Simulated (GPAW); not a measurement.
# The Li K edge of Li₂NH

Li₂NH in the trigonal space group R3m; a = 3.603 Å and c = 9.097 Å. Nearest to the absorbing atom are four N at 2.07 to 2.29 Å, three H at 2.08 Å and three Li at 2.40 Å. The Li K edge was computed with LDA in GPAW, from dipole transitions into the empty bands. One of the 32 atoms of the repeated cell carries a full core hole. The lines are broadened by a Gaussian of 0.9 eV full width that widens to 3.5 eV at 25 eV.

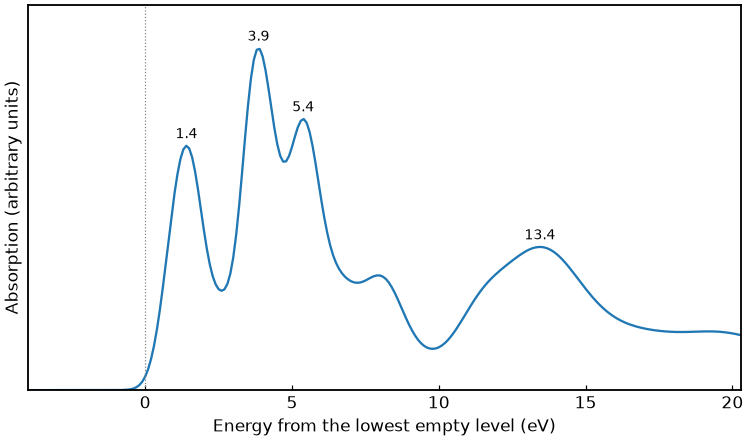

The curve peaks 3.9 eV above the lowest empty level, with others at 1.4 eV, 5.4 eV, 7.9 eV and 13.4 eV (71 %, 79 %, 34 % and 42 % of its height). It climbs through half its greatest height at 0.9 eV. The cell is small for a core hole: its images are 7.2 Å away. At the upper end the intensity may be too low, as the partial waves used there are incomplete. The crystal has two inequivalent Li sites; this is the curve of one of them, while a measurement adds them all. The structure is taken as given: this run doesn't tell whether it is the form that the compound takes at room conditions.

Wall times of the underlying runs (GPAW, LDA, Li2HN, cutoff 500 eV), all on 4 MPI ranks of Arm Neoverse V2, shared host:

| run | atoms | k-mesh | spectrum's k-mesh | empty bands | core hole | wall time |
| --- | --- | --- | --- | --- | --- | --- |
| SCF | 4 | 8×8×8 | – | – | – | 5.7 s |
| core-level spectrum | 32 | 4×4×4 | 5×5×5 | 165 | FCH | 7.6 min |
